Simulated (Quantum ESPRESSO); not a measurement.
## SiC (Moissanite 3C): phonons by level of theory

Wanted: the same phonon run on SiC (Moissanite 3C) at several levels.

Main program and level: Quantum ESPRESSO 7.5; DFT LDA, scalar-relativistic, plane waves, PseudoDojo norm-conserving pseudopotentials.

The experiments to compare with:

“On melting of silicon carbide under pressure” (2012, arxiv:1210.3244) quotes from earlier work for SiC, 3C polytype (zincblende) (single crystals from silicon oxide and carbon black reaction at 2800 K, annealed in air): lattice constant a (a of cubic 3C-SiC starting crystals) 4.357 Å [Starting-material characterisation; no method, uncertainty or temperature given].

“Infrared properties of SiC particles” (1999, arxiv:astro-ph/9903031) quotes from earlier work for SiC, 3C (beta, cubic zinc blende) (literature average; scatter up to 0.2): ε∞ (high-frequency dielectric constant) 6.49 [average of published experimental values; polytype label garbled in the row, 3C inferred …].

For SiC, 3C (zinc blende) (high-purity CVD 3C-SiC wafer, 292 K), “Optical properties of silicon carbide for astrophysical applications I. New laboratory infrared reflectance spectra and optical constants” (2008, arxiv:0803.1210) gives, by FTIR reflectance, classical dispersion analysis: infrared mode (TO at Gamma) about 797.5 cm⁻¹ [TO position from reflectance band and dispersion fit; imperfect surface polish].

This is a report of a sequence of runs, with most program output left out.

## (1) Starting point

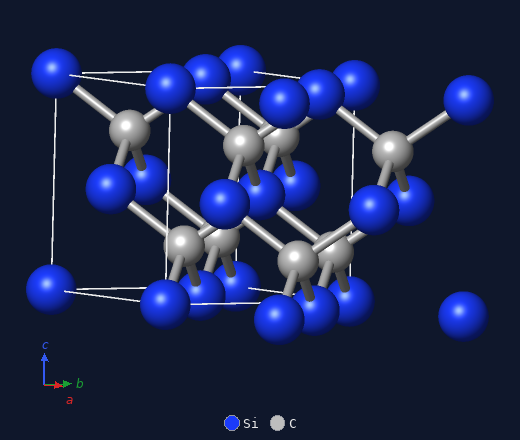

Start, viewed slightly off an axis; silicon blue, carbon light grey. 2×1×1 cells are drawn. This picture shows the conventional cell, with its axes. Bonds to atoms that aren't drawn are left out. Some periodic images of atoms are drawn too.

## (2) A first look

A cheap run with smearing and empty bands tells whether the crystal has a gap, which decides between fixed occupations and smearing later on.

probe.in

```
&control
   calculation = 'scf'
   prefix = 'x'
   outdir = './tmp'
   pseudo_dir = './pseudo'
   tprnfor = .true.
   tstress = .true.
   verbosity = 'high'
/
&system
   ibrav = 0
   nat = 2
   ntyp = 2
   ecutwfc = 82.0
   occupations = 'smearing'
   smearing = 'gaussian'
   degauss = 0.01
/
&electrons
   conv_thr = 1.0d-07
   mixing_beta = 0.7
   electron_maxstep = 100
/
ATOMIC_SPECIES
 Si     28.0850  Si.upf
 C      12.0110  C.upf
CELL_PARAMETERS angstrom
     0.000000000    2.179000000    2.179000000
     2.179000000    0.000000000    2.179000000
     2.179000000    2.179000000    0.000000000
ATOMIC_POSITIONS crystal
 Si     0.000000000   0.000000000   0.000000000
 C      0.250000000   0.250000000   0.250000000
K_POINTS automatic
 8 8 8 0 0 0
```

Run with:

```console
$ OMP_NUM_THREADS=1 mpirun -n 4 pw.x -nk 4 -in probe.in > probe.out
```

Run time: 2.9 s. Hardware: 4 MPI ranks of Intel Xeon at 2.70GHz, shared host; 10 s of CPU time.

This step gave:

```
volume per atom   : 10.35 Å³
pressure          : -4.99 GPa
gap on the k-mesh : 1.327 eV
```

A gap of 1.3 eV opens on this mesh, so the crystal is taken as an insulator; the start stands at -5.0 GPa.

## (3) Relaxing the cell and atoms

The relaxation runs at a cutoff a fifth above that of the response, since stress converges more slowly with the basis than frequencies do. Forces and stress are brought to rest with tight thresholds.

relax.in

```
&control
   calculation = 'vc-relax'
   prefix = 'x'
   outdir = './tmp'
   pseudo_dir = './pseudo'
   tprnfor = .true.
   tstress = .true.
   forc_conv_thr = 2.0d-05
   etot_conv_thr = 1.0d-07
   nstep = 40
/
&system
   ibrav = 0
   nat = 2
   ntyp = 2
   ecutwfc = 98
   occupations = 'fixed'
   nbnd = 6
/
&electrons
   conv_thr = 1.0d-11
   mixing_beta = 0.7
   electron_maxstep = 100
/
&ions
/
&cell
   press_conv_thr = 0.2
/
ATOMIC_SPECIES
 Si     28.0850  Si.upf
 C      12.0110  C.upf
CELL_PARAMETERS angstrom
     0.000000000    2.179000000    2.179000000
     2.179000000    0.000000000    2.179000000
     2.179000000    2.179000000    0.000000000
ATOMIC_POSITIONS crystal
 Si     0.000000000   0.000000000   0.000000000
 C      0.250000000   0.250000000   0.250000000
K_POINTS automatic
 10 10 10 0 0 0
```

Run with:

```console
$ OMP_NUM_THREADS=1 mpirun -n 4 pw.x -nk 4 -in relax.in > relax.out
```

Run time: 35 s. Hardware: 4 MPI ranks; 2.3 min of CPU time.

The steps of the relaxation:

| step | energy less that of the first step (eV) | largest force (eV/Å) | pressure (GPa) | volume (Å³) |
| --- | --- | --- | --- | --- |
| 1 | 0.0000 | 0.0000 | -4.89 | 20.69 |
| 2 | -0.0070 | 0.0000 | 0.61 | 20.18 |
| 3 | -0.0071 | 0.0000 | -0.02 | 20.24 |
| 4 | -0.0071 | 0.0000 | 0.00 | 20.23 |
| 5 | -0.0071 | 0.0000 | 0.00 | 20.23 |

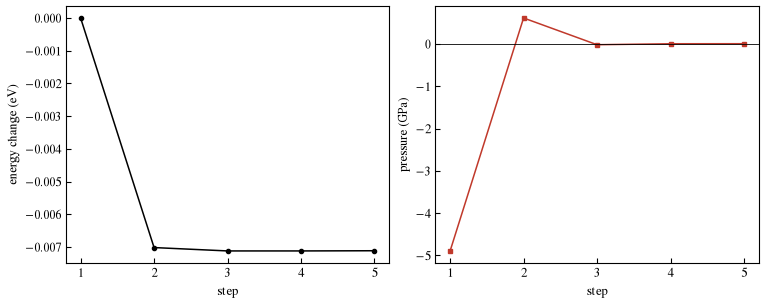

Energy and pressure along the relaxation.

| conventional cell, symmetrised | before | after | change |
| --- | --- | --- | --- |
| a (Å) | 4.358 | 4.326 | -0.7 % |
| b (Å) | 4.358 | 4.326 | -0.7 % |
| c (Å) | 4.358 | 4.326 | -0.7 % |
| volume (Å³/atom) | 10.35 | 10.12 | -2.2 % |

Final coordinates:

```cif
data_structure
_symmetry_space_group_name_H-M 'P 1'
_symmetry_Int_Tables_number 1
_cell_length_a 3.0587
_cell_length_b 3.0587
_cell_length_c 3.0587
_cell_angle_alpha 60.000
_cell_angle_beta 60.000
_cell_angle_gamma 60.000
_cell_volume 20.23
loop_
_atom_site_label
_atom_site_type_symbol
_atom_site_fract_x
_atom_site_fract_y
_atom_site_fract_z
_atom_site_occupancy
Si1 Si 0.00000 0.00000 0.00000 1
C2 C 0.25000 0.25000 0.25000 1
```

The last row of the table of steps is pw.x's closing run on a basis chosen anew for the final cell, so its energy can jump.

Read from the output:

```yaml
volume_per_atom: 10.12 Å³
pressure: 0.004 GPa
gap_on_the_k_mesh: 1.311 eV
```

The volume changes by -2.2 % from the cell with which this run began.

## (4) Self-consistent run for the response

Perturbation theory inherits every error of the wavefunctions, so the threshold is set near the limit of the arithmetic. With a gap, occupations are fixed, which also allows the response to an electric field.

scf.in

```
&control
   calculation = 'scf'
   prefix = 'x'
   outdir = './tmp'
   pseudo_dir = './pseudo'
   tprnfor = .true.
   tstress = .true.
/
&system
   ibrav = 0
   nat = 2
   ntyp = 2
   ecutwfc = 82.0
   occupations = 'fixed'
   nbnd = 6
/
&electrons
   conv_thr = 1.0d-12
   mixing_beta = 0.7
   electron_maxstep = 100
/
ATOMIC_SPECIES
 Si     28.0850  Si.upf
 C      12.0110  C.upf
CELL_PARAMETERS angstrom
     0.000000000    2.162793319    2.162793319
     2.162793319    0.000000000    2.162793319
     2.162793319    2.162793319    0.000000000
ATOMIC_POSITIONS crystal
 Si     0.000000000   0.000000000   0.000000000
 C      0.250000000   0.250000000   0.250000000
K_POINTS automatic
 10 10 10 0 0 0
```

Run with:

```console
$ OMP_NUM_THREADS=1 mpirun -n 4 pw.x -nk 4 -in scf.in > scf.out
```

It took 11 s on 4 MPI ranks.

Read from the output:

```yaml
pressure: -0.06900 GPa
gap_on_the_k_mesh: 1.310 eV
```

The cell stands at -0.069 GPa, close enough for phonons.

## (5) Linear response at Γ

At q = 0 one unit cell holds all displacements; symmetry groups them into irreducible representations that are solved one by one. The response to a field gives ε∞ and the Born charges, which polar modes need.

ph.in

```
phonons
&inputph
   prefix = 'x'
   outdir = './tmp'
   fildyn = 'g.dyn'
   tr2_ph = 1.0d-18
   epsil = .true.
/
0.000000000000 0.000000000000 0.000000000000
```

Run with:

```console
$ OMP_NUM_THREADS=1 mpirun -n 4 ph.x -nk 4 -in ph.in > ph.out
```

Run time: 58 s. Hardware: 4 MPI ranks.

Read from the output:

| Item | Value |
| --- | --- |
| miss of the charge sum rule | 0.007370 e |
| largest acoustic frequency at the zone centre before the sum rule | 0.69 cm⁻¹ |
| highest optical zone-centre mode (no LO-TO term) | 798.1 cm⁻¹ |
| lowest optical zone-centre mode | 798.1 cm⁻¹ |
| mean high-frequency dielectric constant | 6.908 |
| largest Born charge in size (third of the trace) | 2.728 e |

Born charge (rows field, columns displacement), before the sum rule (e), principal values of the symmetric part by kind of site:

| atom | atoms with these values | low | middle | high | mean |
| --- | --- | --- | --- | --- | --- |
| Si1 | 1 | 2.72 | 2.72 | 2.72 | 2.72 |
| C2 | 1 | -2.73 | -2.73 | -2.73 | -2.73 |

In full for Si1:

```
2.72 0.00 0.00
0.00 2.72 0.00
0.00 0.00 2.72
```

High-frequency dielectric tensor:

```
6.91 0.00 0.00
0.00 6.91 0.00
0.00 0.00 6.91
```

The acoustic modes at Γ come out as far as 0.7 cm⁻¹ from zero, where they should vanish, a small numerical error; the Born charges miss their sum rule by 0.0074 e, which is good.

## (6) Modes with the sum rule

A rigid shift of the crystal must cost nothing, but grids and finite bases break this; the acoustic sum rule is imposed before the matrix is diagonalised again. With Born charges the intensities follow, and the static dielectric tensor.

dynmat.in

```
&input
   fildyn = 'g.dyn'
   asr = 'simple'
   fileig = 'dynmat.eig'
   lperm = .true.
/
```

Run with:

```console
$ dynmat.x -in dynmat.in > dynmat.out
```

Run time: 0.73 s. Hardware: 1 thread.

Numbers from this step:

| Item | Value |
| --- | --- |
| mean static dielectric constant | 10.27 |

Unit eigenvectors of the mass-weighted matrix after the sum rule; no LO-TO term. The modes at Γ (shares of kinetic energy by element, %):

| mode | frequency (cm⁻¹) | symmetry | Si % | C % |
| --- | --- | --- | --- | --- |
| 1 | 0.0 | acoustic | 70 | 30 |
| 2 | 0.0 | acoustic | 70 | 30 |
| 3 | 0.0 | acoustic | 70 | 30 |
| 4 | 798.1 | T2 | 30 | 70 |
| 5 | 798.1 | T2 | 30 | 70 |
| 6 | 798.1 | T2 | 30 | 70 |

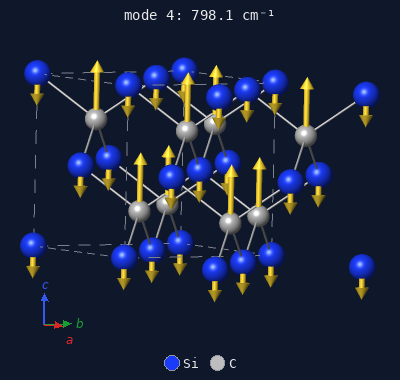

Displacement patterns of mode 4 at Γ; arrows are exaggerated. Bonds to atoms that aren't drawn are left out. 2×1×1 conventional cells are drawn. Some periodic images of atoms are drawn too.

Degenerate modes summed, no LO-TO term. Infrared lines, with heights relative to the strongest:

| position (cm⁻¹) | lines merged | label | IR intensity, relative |
| --- | --- | --- | --- |
| 798 | 3 | T2 | 100 |

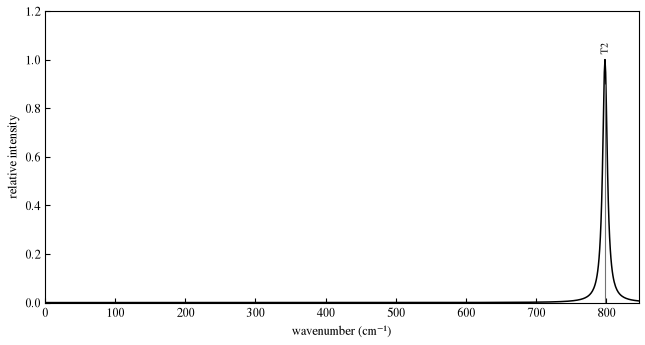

The infrared spectrum, broadened with Lorentzians of width 8 cm⁻¹; bars mark the lines.

Static dielectric tensor (ions relaxed, fixed cell):

```
10.27  0.00  0.00
 0.00 10.27  0.00
 0.00  0.00 10.27
```

The rule moves no optical mode by more than 0.1 cm⁻¹.

## (7) The LO-TO splitting (1 0 0)

A longitudinal polar mode sets up a macroscopic field that stiffens it; the term hangs on the direction from which q goes to zero.

dynmat.in

```
&input
   fildyn = 'g.dyn'
   asr = 'simple'
   fileig = 'dynmat.eig'
   q(1) = 1.0
   q(2) = 0.0
   q(3) = 0.0
/
```

Run with:

```console
$ dynmat.x -in dynmat.in > dynmat.out
```

Run time: 0.72 s. Hardware: 1 thread.

Read from the output:

```yaml
highest_mode_moved_by_the_lo_to_term: 973.4 cm⁻¹
```

Zone-centre frequencies as printed; negative means imaginary. Modes:

| mode | frequency (cm⁻¹) |
| --- | --- |
| 1 | 0 |
| 2 | 0 |
| 3 | 0 |
| 4 | 798.1 |
| 5 | 798.1 |
| 6 | 973.4 |

The field moves one mode, from 798 to 973 cm⁻¹; the others stay.

## (8) Relaxation, PBE, PseudoDojo NC

Each level has its own equilibrium cell, and frequencies belong to that cell.

The potential files change with the level, under the same file names as before.

This step: DFT PBE, scalar-relativistic, plane waves, PseudoDojo norm-conserving pseudopotentials (Quantum ESPRESSO 7.5).

relax.in: that of step 3 with these lines changed.

```diff
@@ -33,5 +33,5 @@
 CELL_PARAMETERS angstrom
-     0.000000000    2.179000000    2.179000000
-     2.179000000    0.000000000    2.179000000
-     2.179000000    2.179000000    0.000000000
+     0.000000000    2.162793319    2.162793319
+     2.162793319    0.000000000    2.162793319
+     2.162793319    2.162793319    0.000000000
 ATOMIC_POSITIONS crystal
```

Run with:

```console
$ OMP_NUM_THREADS=1 mpirun -n 4 pw.x -nk 4 -in relax.in > relax.out
```

It took 26 s on 4 MPI ranks; 1.7 min of CPU time.

The steps of the relaxation:

| step | energy less that of the first step (eV) | largest force (eV/Å) | pressure (GPa) | volume (Å³) |
| --- | --- | --- | --- | --- |
| 1 | 0.0000 | 0.0000 | 8.53 | 20.23 |
| 2 | -0.0195 | 0.0000 | -1.20 | 21.13 |
| 3 | -0.0199 | 0.0000 | -0.06 | 21.01 |
| 4 | -0.0199 | 0.0000 | 0.00 | 21.01 |
| 5 | -0.0199 | 0.0000 | 0.00 | 21.01 |

| conventional cell, symmetrised | before | after | change |
| --- | --- | --- | --- |
| a (Å) | 4.326 | 4.380 | +1.3 % |
| b (Å) | 4.326 | 4.380 | +1.3 % |
| c (Å) | 4.326 | 4.380 | +1.3 % |
| volume (Å³/atom) | 10.12 | 10.50 | +3.8 % |

Final coordinates:

```cif
data_structure
_symmetry_space_group_name_H-M 'P 1'
_symmetry_Int_Tables_number 1
_cell_length_a 3.0971
_cell_length_b 3.0971
_cell_length_c 3.0971
_cell_angle_alpha 60.000
_cell_angle_beta 60.000
_cell_angle_gamma 60.000
_cell_volume 21.01
loop_
_atom_site_label
_atom_site_type_symbol
_atom_site_fract_x
_atom_site_fract_y
_atom_site_fract_z
_atom_site_occupancy
Si1 Si 0.00000 0.00000 0.00000 1
C2 C 0.25000 0.25000 0.25000 1
```

This step gave:

```
volume per atom   : 10.50 Å³
pressure          : 0 GPa
gap on the k-mesh : 1.376 eV
```

The volume changes by +3.8 % from the cell with which this run began.

## (9) Self-consistent run for the response, PBE, PseudoDojo NC

scf.in: that of step 4 with these lines changed.

```diff
@@ -25,5 +25,5 @@
 CELL_PARAMETERS angstrom
-     0.000000000    2.162793319    2.162793319
-     2.162793319    0.000000000    2.162793319
-     2.162793319    2.162793319    0.000000000
+     0.000000000    2.189959334    2.189959334
+     2.189959334    0.000000000    2.189959334
+     2.189959334    2.189959334    0.000000000
 ATOMIC_POSITIONS crystal
```

Run with:

```console
$ OMP_NUM_THREADS=1 mpirun -n 4 pw.x -nk 4 -in scf.in > scf.out
```

Run time: 7.9 s. Hardware: 4 MPI ranks; 30 s of CPU time.

Numbers from this step:

* pressure: -0.065 GPa

## (10) Zone-centre response, PBE, PseudoDojo NC

It starts from a fresh copy of the ground state of step 9.

ph.in is that of step 5.

Run with:

```console
$ OMP_NUM_THREADS=1 mpirun -n 4 ph.x -nk 4 -in ph.in > ph.out
```

It took 56 s on 4 MPI ranks.

Read from the output:

```yaml
miss_of_the_charge_sum_rule: 0.006910 e
largest_acoustic_frequency_at_the_zone_centre_before_the_sum_rule: 0.24 cm⁻¹
highest_optical_zone_centre_mode_no_lo_to_term: 777.0 cm⁻¹
lowest_optical_zone_centre_mode: 777.0 cm⁻¹
mean_high_frequency_dielectric_constant: 6.992
largest_born_charge_in_size_third_of_the_trace: 2.694 e
```

Born charge (rows field, columns displacement), before the sum rule (e), principal values of the symmetric part by kind of site:

| atom | atoms with these values | low | middle | high | mean |
| --- | --- | --- | --- | --- | --- |
| Si1 | 1 | 2.69 | 2.69 | 2.69 | 2.69 |
| C2 | 1 | -2.69 | -2.69 | -2.69 | -2.69 |

In full for C2:

```
-2.69  0.00  0.00
 0.00 -2.69  0.00
 0.00  0.00 -2.69
```

The acoustic modes at Γ come out as far as 0.2 cm⁻¹ from zero, where they should vanish, a small numerical error; the Born charges miss their sum rule by 0.0069 e, which is good.

## (11) Zone-centre analysis, PBE, PseudoDojo NC

dynmat.in

```
&input
   fildyn = 'g.dyn'
   asr = 'simple'
   fileig = 'dynmat.eig'
   lperm = .true.
/
```

Run with:

```console
$ dynmat.x -in dynmat.in > dynmat.out
```

Run time: 0.69 s. Hardware: 1 thread.

Read from the output:

```yaml
mean_static_dielectric_constant: 10.33
```

Unit eigenvectors of the mass-weighted matrix after the sum rule; no LO-TO term. The modes at Γ (shares of kinetic energy by element, %):

| mode | frequency (cm⁻¹) | symmetry | Si % | C % |
| --- | --- | --- | --- | --- |
| 1 | 0.0 | acoustic | 70 | 30 |
| 2 | 0.0 | acoustic | 70 | 30 |
| 3 | 0.0 | acoustic | 70 | 30 |
| 4 | 777.0 | T2 | 30 | 70 |
| 5 | 777.0 | T2 | 30 | 70 |
| 6 | 777.0 | T2 | 30 | 70 |

With PBE and PseudoDojo NC the highest optical mode lies at 777 cm⁻¹, -2.6 % from the first level, in a cell 3.8 % larger.

## (12) Check by a frozen phonon, PBE, PseudoDojo NC

The atoms are moved along one mode, by 0.015 Å at most in any Cartesian component, and the restoring forces give its frequency without the response code: a check of the response kernel of this functional.

frozen.in

```
&control
   calculation = 'scf'
   prefix = 'x'
   outdir = './tmp'
   pseudo_dir = './pseudo'
   tprnfor = .true.
/
&system
   ibrav = 0
   nat = 2
   ntyp = 2
   ecutwfc = 82.0
   occupations = 'fixed'
   nbnd = 6
/
&electrons
   conv_thr = 1.0d-11
   mixing_beta = 0.7
   electron_maxstep = 100
/
ATOMIC_SPECIES
 Si     28.0850  Si.upf
 C      12.0110  C.upf
CELL_PARAMETERS angstrom
     0.000000000    2.189959334    2.189959334
     2.189959334    0.000000000    2.189959334
     2.189959334    2.189959334    0.000000000
ATOMIC_POSITIONS crystal
 Si    -0.001464635   0.001464635  -0.001464635
 C      0.253424721   0.246575279   0.253424721
K_POINTS automatic
 10 10 10 0 0 0
```

Run with:

```console
$ OMP_NUM_THREADS=1 mpirun -n 4 pw.x -nk 4 -in frozen.in > frozen.out
```

Run time: 13 s. Hardware: 4 MPI ranks.

This step gave:

```
gap on the k-mesh              : 1.275 eV
frequency from the forces      : 776.8 cm⁻¹
frequency from linear response : 777 cm⁻¹
```

The forces give 776.8 cm⁻¹ against 777.0 cm⁻¹ from linear response after the sum rule.

## (13) The LO-TO splitting (0 0 1)

dynmat.in

```
&input
   fildyn = 'g.dyn'
   asr = 'simple'
   fileig = 'dynmat.eig'
   q(1) = 0.0
   q(2) = 0.0
   q(3) = 1.0
/
```

Run with:

```console
$ dynmat.x -in dynmat.in > dynmat.out
```

The job ended after 0.68 s (1 thread).

Read from the output:

```yaml
highest_mode_moved_by_the_lo_to_term: 944.5 cm⁻¹
```

Zone-centre frequencies as printed; negative means imaginary. Modes:

| mode | frequency (cm⁻¹) |
| --- | --- |
| 1 | 0 |
| 2 | 0 |
| 3 | 0 |
| 4 | 777 |
| 5 | 777 |
| 6 | 944.5 |

The field moves one mode, from 777 to 944 cm⁻¹; the others stay.

## (14) Relaxation, PBEsol, PseudoDojo NC

The potential files change with the level, under the same file names as before.

This step: DFT PBEsol, scalar-relativistic, plane waves, PseudoDojo norm-conserving pseudopotentials (Quantum ESPRESSO 7.5).

relax.in is that of step 8.

Run with:

```console
$ OMP_NUM_THREADS=1 mpirun -n 4 pw.x -nk 4 -in relax.in > relax.out
```

It took 28 s on 4 MPI ranks.

The steps of the relaxation:

| step | energy less that of the first step (eV) | largest force (eV/Å) | pressure (GPa) | volume (Å³) |
| --- | --- | --- | --- | --- |
| 1 | 0.0000 | 0.0000 | 5.06 | 20.23 |
| 2 | -0.0068 | 0.0000 | -0.81 | 20.76 |
| 3 | -0.0070 | 0.0000 | -0.03 | 20.69 |
| 4 | -0.0070 | 0.0000 | 0.00 | 20.68 |
| 5 | -0.0070 | 0.0000 | 0.00 | 20.68 |

| conventional cell, symmetrised | before | after | change |
| --- | --- | --- | --- |
| a (Å) | 4.326 | 4.357 | +0.7 % |
| b (Å) | 4.326 | 4.357 | +0.7 % |
| c (Å) | 4.326 | 4.357 | +0.7 % |
| volume (Å³/atom) | 10.12 | 10.34 | +2.2 % |

The relaxed structure:

```
CELL_PARAMETERS angstrom
0.00000 2.17870 2.17870
2.17870 0.00000 2.17870
2.17870 2.17870 0.00000
ATOMIC_POSITIONS crystal
Si 0.00000 0.00000 0.00000
C 0.25000 0.25000 0.25000
```

Numbers from this step:

| Quantity | Value |
| --- | --- |
| volume per atom | 10.34 Å³ |
| pressure | 0.002 GPa |
| gap on the k-mesh | 1.240 eV |

The volume changes by +2.2 % from the cell with which this run began.

## (15) Ground state, PBEsol, PseudoDojo NC

scf.in: that of step 9 with these lines changed.

```diff
@@ -25,5 +25,5 @@
 CELL_PARAMETERS angstrom
-     0.000000000    2.189959334    2.189959334
-     2.189959334    0.000000000    2.189959334
-     2.189959334    2.189959334    0.000000000
+     0.000000000    2.178703939    2.178703939
+     2.178703939    0.000000000    2.178703939
+     2.178703939    2.178703939    0.000000000
 ATOMIC_POSITIONS crystal
```

Run with:

```console
$ OMP_NUM_THREADS=1 mpirun -n 4 pw.x -nk 4 -in scf.in > scf.out
```

Elapsed: 8.1 s, on 4 MPI ranks; 31 s of CPU time.

This step gave:

```
pressure : -0.065 GPa
```

## (16) Zone-centre response, PBEsol, PseudoDojo NC

It starts from a fresh copy of the ground state of step 15.

ph.in is that of step 10.

Run with:

```console
$ OMP_NUM_THREADS=1 mpirun -n 4 ph.x -nk 4 -in ph.in > ph.out
```

The job ended after 47 s (4 MPI ranks).

This step gave:

* miss of the charge sum rule: 0.007870 e
* largest acoustic frequency at the zone centre before the sum rule: -5.83 cm⁻¹
* highest optical zone-centre mode (no LO-TO term): 788.7 cm⁻¹
* lowest optical zone-centre mode: 788.7 cm⁻¹
* mean high-frequency dielectric constant: 7.058
* largest Born charge in size (third of the trace): 2.709 e

[end of part 1 of 2]

[Host names and launcher messages were left out of these logs when they were recorded.]

[Logs are printed without paths, hosts, clocks, repeated set-up lines and the standing remarks that a program may print on its own settings, such as how far it seeks lower states.]

[Hosts, paths, dates, database ids (printed as entryN), source tags and the programs' standing remarks are cut or masked in the printed files.]
